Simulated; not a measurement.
# BH₃ (triplet): correlated methods under varied settings at distance B1–H4 = 1.567 Å

What do other methods and options give for BH₃ (triplet) at this geometry, and how long do they take?

Computed with an electronic-structure code, Gaussian basis. Level: the settings change from run to run.

18 further runs of the same task are left out: 14 that didn't finish, 4 set aside as unsound or not needed.

## 1. The system

The geometry derives from a PBE0/def2-TZVP stationary point (not a proven minimum). One bond is set to the value named and the two fragments are kept rigid.

4 atoms, charge 0, spin multiplicity 3.

Atoms are counted from 1 here; the program's logs count them from 0.

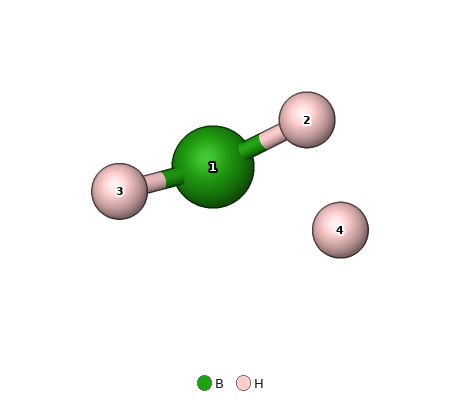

The structure; boron green, hydrogen pink; atoms are numbered from 1 in the order of the file.

## 2. CASCI(2,5)/cc-pVDZ

The input, in.yaml:

```yaml
crystal:
  periodic: [false, false, false]
  atoms:
    - {symbol: B, position_ang: [-0.121822, 0.008781, 0.106640]}
    - {symbol: H, position_ang: [0.304488, 0.547859, -0.974299]}
    - {symbol: H, position_ang: [0.602557, 0.008725, 1.046210]}
    - {symbol: H, position_ang: [0.399595, -0.650770, -1.215709]}
basis:
  gaussian: {orbitals: cc-pVDZ}
magnetization: {spin_polarized: false, initial_magnetization: 2}
hamiltonian: {pseudopotentials: {relativity: none}}
correlation: {active_space: {window: {electrons: 2, orbitals: 5}, fixed_orbitals: true, states: [{multiplicity: 3, weights: [1, 1, 1, 0.5]}]}}
output: {forces: true}
```

Started as:

```sh
dft run in.yaml --threads 1 --pin off --events-out ev --progress --plain --max-ram 2393MiB
```

Output:

```text
Functional definition: HF
  name "HF"
  cite "Fock, Z. Phys. 61, 126 (1930) doi:10.1007/BF01340294"
  parent pbe
  exchange = exact_x
  correlation = 0
529 factors; integrals over basis functions are off by at most 1.9e-7 eV
mean field evaluation 1: about -713.2627 eV, gradient 9.6e0 eV
mean field evaluation 2: about -713.2634 eV, gradient 9.6e0 eV
mean field evaluation 4: about -714.1440 eV, gradient 4.9e-1 eV
mean field evaluation 8: about -714.1477 eV, gradient 1.4e-3 eV
mean field -714.14773736 eV, -26.2444452813 hartree, gradient 3.0e-6 eV, S^2 2.000000; 0 other end points of the search recorded, 0 dependent functions left out
reference -714.14773736 eV, -26.2444452813 hartree; 5, 3 occupied and 24, 26 virtual orbitals, 529 factors
state -714.15933528 eV, -26.2448714968 hartree
state -708.01509671 eV, -26.0190748942 hartree
state -707.48665550 eV, -25.9996550380 hartree
state -705.36145114 eV, -25.9215552182 hartree
the calculation of the forces begins
Total energy: -709.24051802 eV, -26.0641082966 hartree
Atom 0 at    -0.121822     0.008781     0.106640 Å, force     0.718282     0.476520     2.191029 eV/Å
Atom 1 at     0.304488     0.547859    -0.974299 Å, force    -0.059542    -0.919249    -1.001345 eV/Å
Atom 2 at     0.602557     0.008725     1.046210 Å, force    -0.816356     0.123320     0.670660 eV/Å
Atom 3 at     0.399595    -0.650770    -1.215709 Å, force     0.157616     0.319408    -1.860344 eV/Å
Dipole moment:    -0.013332     0.034074    -0.043500 e Å
```

It took 0.21 s on 1 thread of Arm Neoverse V2, shared host.

From the report: 25 determinants; active occupations (of the averaged states) 0.71, 0.57, 0.56, 0.15, 0.00.

## 3. HF/cc-pVDZ

Changes to in.yaml since step 2:

```diff
@@ -10,4 +10,3 @@
 magnetization: {spin_polarized: false, initial_magnetization: 2}
-hamiltonian: {pseudopotentials: {relativity: none}}
-correlation: {active_space: {window: {electrons: 2, orbitals: 5}, fixed_orbitals: true, states: [{multiplicity: 3, weights: [1, 1, 1, 0.5]}]}}
-output: {forces: true}
+hamiltonian: {xc: hf}
+output: {orbitals: {seedname: orbitals}}
```

The command is unchanged.

Output:

```text
Functional definition: HF
  name "HF"
  cite "Fock, Z. Phys. 61, 126 (1930) doi:10.1007/BF01340294"
  parent pbe
  exchange = exact_x
  correlation = 0
264 factors; integrals over basis functions are off by at most 9.6e-4 eV
mean field evaluation 1: about -713.2627 eV, gradient 9.6e0 eV
mean field evaluation 2: about -713.2633 eV, gradient 9.6e0 eV
mean field evaluation 4: about -714.1440 eV, gradient 4.9e-1 eV
mean field evaluation 8: about -714.1477 eV, gradient 1.4e-3 eV
mean field -714.14772973 eV, -26.2444450007 hartree, gradient 7.6e-6 eV, S^2 2.000000; 0 other end points of the search recorded, 0 dependent functions left out
reference -714.14772973 eV, -26.2444450007 hartree; 5, 3 occupied and 24, 26 virtual orbitals, 264 factors
Total energy: -714.14772973 eV, -26.2444450007 hartree
```

Wall time 0.09 s (1 thread of Arm Neoverse V2, shared host).

## 4. BCCD(T) on UHF/cc-pVDZ

Changes to in.yaml since step 3:

```diff
@@ -9,4 +9,4 @@
   gaussian: {orbitals: cc-pVDZ}
-magnetization: {spin_polarized: false, initial_magnetization: 2}
-hamiltonian: {xc: hf}
-output: {orbitals: {seedname: orbitals}}
+magnetization: {spin_polarized: true, initial_magnetization: 2}
+correlation: {method: bccd_t, electrons: outside_noble_gas, diis_vectors: 2}
+scf: {lower_state_search: off}
```

Same command.

Output:

```text
Functional definition: HF
  name "HF"
  cite "Fock, Z. Phys. 61, 126 (1930) doi:10.1007/BF01340294"
  parent pbe
  exchange = exact_x
  correlation = 0
these checks for a lower state are left out or cut short: stability, starts, cluster_reference, orbital_swaps, neighbouring_geometries, increment
264 factors; integrals over basis functions are off by at most 9.6e-4 eV
mean field evaluation 1: about -713.3550 eV, gradient 8.1e0 eV
mean field evaluation 2: about -713.3558 eV, gradient 8.1e0 eV
mean field evaluation 4: about -714.2280 eV, gradient 8.8e-1 eV
mean field evaluation 8: about -714.2503 eV, gradient 5.7e-4 eV
mean field -714.25022888 eV, -26.2482117751 hartree, gradient 4.2e-6 eV, S^2 2.011960; 0 other end points of the search recorded, 0 dependent functions left out
1 core orbitals not correlated: weight in the atoms' cores, before any rotation towards them, 1.000 or more for the frozen orbitals, at most 0.000 for the correlated occupied ones
reference -714.25022888 eV, -26.2482117751 hartree; 4, 2 occupied and 24, 26 virtual orbitals, 264 factors
second order -2.27037267 eV of doubles, -0.00000000 eV of singles
cycle   1  -2.72760196 eV  change   -4.6e-1 eV  update   5.0e-2
cycle   2  -2.89696415 eV  change   -1.7e-1 eV  update   2.2e-2
cycle   3  -2.90785795 eV  change   -1.1e-2 eV  update   9.2e-3
cycle   4  -2.90697314 eV  change    8.8e-4 eV  update   3.5e-3
cycle   5  -2.90615555 eV  change    8.2e-4 eV  update   1.6e-3
cycle   6  -2.90645730 eV  change   -3.0e-4 eV  update   5.9e-4
cycle   7  -2.90673636 eV  change   -2.8e-4 eV  update   2.6e-4
cycle   8  -2.90689987 eV  change   -1.6e-4 eV  update   1.1e-4
cycle   9  -2.90694072 eV  change   -4.1e-5 eV  update   5.1e-5
cycle  10  -2.90694652 eV  change   -5.8e-6 eV  update   2.4e-5
cycle  11  -2.90694698 eV  change   -4.6e-7 eV  update   1.1e-5
cycle  12  -2.90694661 eV  change    3.7e-7 eV  update   4.2e-6
perturbative correction -0.06288592 eV, -0.0023110148 hartree
Total energy: -717.22006140 eV, -26.3573511073 hartree
Checks for a lower state left out: stability, starts, cluster_reference, orbital_swaps, neighbouring_geometries, increment
```

Run time: 0.27 s. Hardware: 1 thread of Arm Neoverse V2, shared host.

From the report: ⟨S²⟩ of the determinant 2.012 (pure triplet: 2.00); correlation -2.9698 eV; largest double amplitude 0.03.

## 5. MRCISD+Q(relaxed)(8,5)/STO-3G

The input, in.yaml:

```yaml
crystal:
  periodic: [false, false, false]
  atoms:
    - {symbol: B, position_ang: [-0.121822, 0.008781, 0.106640]}
    - {symbol: H, position_ang: [0.304488, 0.547859, -0.974299]}
    - {symbol: H, position_ang: [0.602557, 0.008725, 1.046210]}
    - {symbol: H, position_ang: [0.399595, -0.650770, -1.215709]}
basis:
  gaussian: {orbitals: STO-3G}
magnetization: {spin_polarized: false, initial_magnetization: 2}
correlation: {method: fic_mrcisd_q_relaxed, electrons: all, active_space: {window: {electrons: 8, orbitals: 5}}}
accuracy: high
```

Same command.

Output:

```text
Functional definition: HF
  name "HF"
  cite "Fock, Z. Phys. 61, 126 (1930) doi:10.1007/BF01340294"
  parent pbe
  exchange = exact_x
  correlation = 0
108 factors; integrals over basis functions are off by at most 1.1e-8 eV
mean field evaluation 1: about -702.4858 eV, gradient 8.0e0 eV
mean field evaluation 2: about -702.5108 eV, gradient 7.9e0 eV
mean field evaluation 4: about -703.3887 eV, gradient 3.0e-1 eV
mean field evaluation 8: about -703.3898 eV, gradient 3.1e-4 eV
mean field -703.38976873 eV, -25.8490972260 hartree, gradient 7.1e-9 eV, S^2 2.000000; 0 other end points of the search recorded, 0 dependent functions left out
reference -703.38976873 eV, -25.8490972260 hartree; 5, 3 occupied and 3, 5 virtual orbitals, 108 factors
state -703.38980773 eV, -25.8490986592 hartree
contracted CI cycle   1: correlation 0.00000000 eV, 0.0000000000 hartree, residual 7.57e0 eV
contracted CI cycle   2: correlation -1.43329896 eV, -0.0526727652 hartree, residual 1.79e0 eV
contracted CI cycle   3: correlation -1.49850841 eV, -0.0550691683 hartree, residual 4.61e-1 eV
contracted CI cycle   4: correlation -1.50249395 eV, -0.0552156343 hartree, residual 2.71e-1 eV
contracted CI cycle   5: correlation -1.50344788 eV, -0.0552506904 hartree, residual 9.99e-2 eV
contracted CI cycle   6: correlation -1.50365991 eV, -0.0552584824 hartree, residual 3.27e-2 eV
contracted CI cycle   7: correlation -1.50369751 eV, -0.0552598642 hartree, residual 2.40e-2 eV
contracted CI cycle   8: correlation -1.50370477 eV, -0.0552601310 hartree, residual 1.15e-2 eV
contracted CI cycle   9: correlation -1.50370801 eV, -0.0552602500 hartree, residual 6.37e-3 eV
contracted CI cycle  10: correlation -1.50370880 eV, -0.0552602791 hartree, residual 2.62e-3 eV
contracted CI cycle  11: correlation -1.50370889 eV, -0.0552602824 hartree, residual 1.26e-3 eV
contracted CI cycle  12: correlation -1.50370891 eV, -0.0552602831 hartree, residual 2.89e-4 eV
contracted CI cycle  13: correlation -1.50370891 eV, -0.0552602831 hartree, residual 7.88e-5 eV
contracted CI cycle  14: correlation -1.50370891 eV, -0.0552602831 hartree, residual 2.33e-5 eV
contracted CI cycle  15: correlation -1.50370891 eV, -0.0552602831 hartree, residual 8.10e-6 eV
contracted CI cycle  16: correlation -1.50370891 eV, -0.0552602831 hartree, residual 3.18e-6 eV
contracted CI cycle  17: correlation -1.50370891 eV, -0.0552602831 hartree, residual 1.81e-6 eV
state -703.38980773 eV, -25.8490986592 hartree; corrected -704.96584526 eV, -25.9070169703 hartree
Total energy: -704.96584526 eV, -25.9070169703 hartree
```

Run time: 0.18 s. Hardware: 1 thread of Arm Neoverse V2, shared host.

From the report: 25 determinants; active occupations 2.00, 2.00, 2.00, 1.00, 1.00.

[end of part 1 of 2]
